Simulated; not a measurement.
# Structure of Se

Se (space group C2/m, No. 12); a = 7.288 Å, b = 3.321 Å, c = 4.113 Å and β = 95.9°. The picture shows the structure after relaxing cell and atoms with PBEsol.

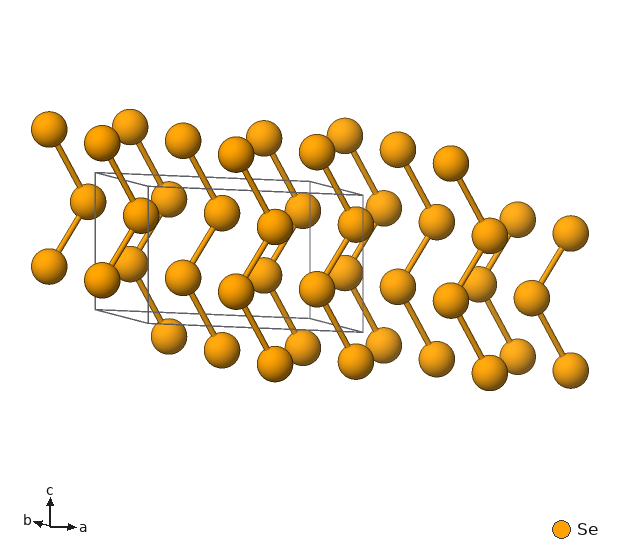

The frame is the conventional cell. Atoms beyond the cell are drawn where they complete the neighbours of those inside.

Around each Se lie two Se, one at 2.27 Å and one at 2.61 Å. The bonds drawn link the atoms into chains.

With 4 formula units in a cell of 99.0 Å³ the density is 5.30 g/cm³. This is not the usual form of Se, which has the space group P3₁21.

The run (cell relaxation, PBEsol, Se, 2 atoms, k-mesh 14×14×10, cutoff 420 eV) took 38 s on 4 threads of Intel Xeon Platinum 8488C (Sapphire Rapids), shared host.
